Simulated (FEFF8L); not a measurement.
# Fine structure above the Yb L₃ edge of YbTlS₂

YbTlS₂ in the trigonal space group R3̄m, a = 4.092 Å and c = 20.258 Å. The EXAFS of the Yb atoms was computed with FEFF from the structure: scattering paths within 5.8 Å, amplitude factor 0.9. Left: the oscillations, weighted by k². Right: the size of their Fourier transform over k from 3 to 14.5 1/Å. Ticks at the foot mark the neighbours' distances.

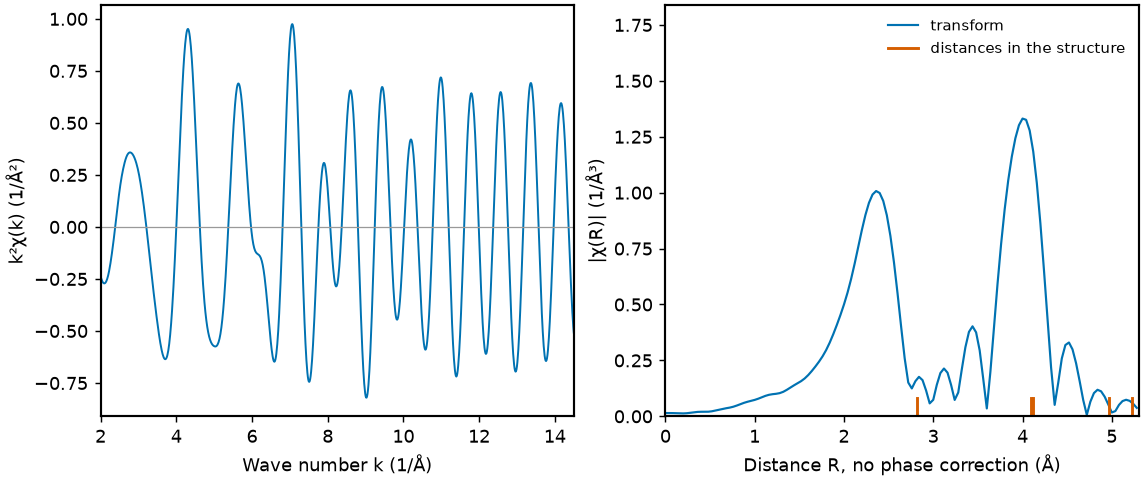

The transform's first clear peak stands at 2.37 Å, 0.45 Å short of the nearest shell (six S at 2.82 Å): without a phase correction peaks appear at too small a distance. Farther out follow six Yb at 4.09 Å, six Tl at 4.12 Å and six S at 4.97 Å. The highest peak lies at 4.01 Å. The damping is that of 77 K in a Debye model with an assumed Debye temperature of 200 K. As all pairs share one Debye temperature, stiff bonds come out too soft and soft ones too stiff. The cell is a computed one, so distances may differ a little from measured ones.

Measured cost of this study's runs, whether or not they are used above (FEFF8L, YbTlS2, core hole full), all on 1 thread of Arm Neoverse V2, shared host:

| run | wall time |
| --- | --- |
| EXAFS paths | 0.78 s |
| EXAFS from stored paths | 0.06 s |

Each time is that of one step. Some steps read the files of earlier runs, which need not all be listed here.
